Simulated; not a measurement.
# Formation energy of O_i in Al₂O₃

An O interstitial, placed in a void with 5 neighbours (O_i) in Al₂O₃ (R3̄c), in a supercell of 80 atoms. The total energies were computed with PBEsol. Formation energies are given with chemical potentials of the pure elements. For O this is the O-rich limit, where the defect costs the least; under Al-rich conditions every energy is 5.16 eV higher. Each straight piece belongs to one charge state, whose charge is the slope; dots mark the transition levels.

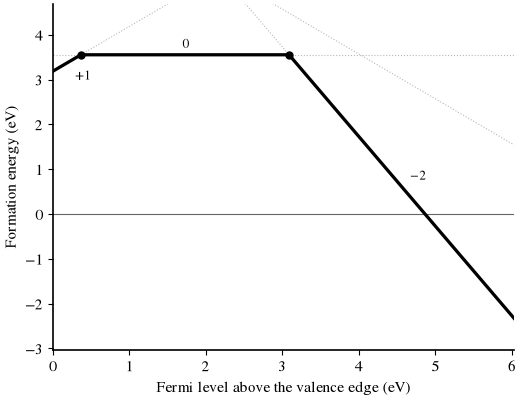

As the Fermi level rises through the gap, the lowest state goes +1 → 0 → −2. The transition levels are ε(+1/0) = 0.37 eV and ε(0/−2) = 3.09 eV above the valence edge. −1 is never the lowest state: the defect goes from 0 straight to −2, which is called negative-U behaviour. The formation energy is negative above about 4.9 eV; the crystal would take up the defect until the Fermi level leaves that range.

Charge states from +1 to −2 were run. Only this site was run; in some charge states another one may be lower. Charged states carry corrections for the periodic images and the potential's zero, of up to 0.38 eV. The gap of 6.03 eV is that of PBEsol, which is as a rule too small; with a hybrid functional levels can move by an eV or more too.

Wall times in the study that this comes from, which may hold more runs than are used here, all on 8 threads of Arm Neoverse V2, shared host:

| run | level | formula | atoms | charge | k-mesh | cutoff | runs | wall time |
| --- | --- | --- | --- | --- | --- | --- | --- | --- |
| relaxation of atoms | PBEsol | Al32O49 | 81 | -2 to 0 | 1×1×1 | 420 eV | 2 | 56 to 73 s each |
| relaxation of atoms | PBEsol, spin-polarised | Al32O49 | 81 | -2 to +1 | 1×1×1 | 420 eV | 4 | 60 s to 3 min each |
| relaxation of atoms and bands | PBEsol | Al2O3 | 10 | 0 | 2×2×2 | 420 eV | 1 | 1.9 s |
| SCF, from a saved state | PBEsol | Al32O49 | 81 | -2 to 0 | 2×2×2 | 420 eV | 6 | 28 to 73 s each |
| SCF and fields at the nuclei, from a saved state | PBEsol, spin-polarised | Al32O49 | 81 | -2 to +1 | 2×2×2 | 420 eV | 4 | 82 s to 2.2 min each |
| SCF and bands | PBEsol | Al2O3 | 10 | 0 | 4×4×4 | 420 eV | 1 | 5.4 s |
| place-levels (post-processing) | PBEsol | Al32O49 | 81 | 0 | – | – | 1 | 1.4 s |

Each time is that of one step. Some steps read the files of earlier runs, which need not all be listed here.
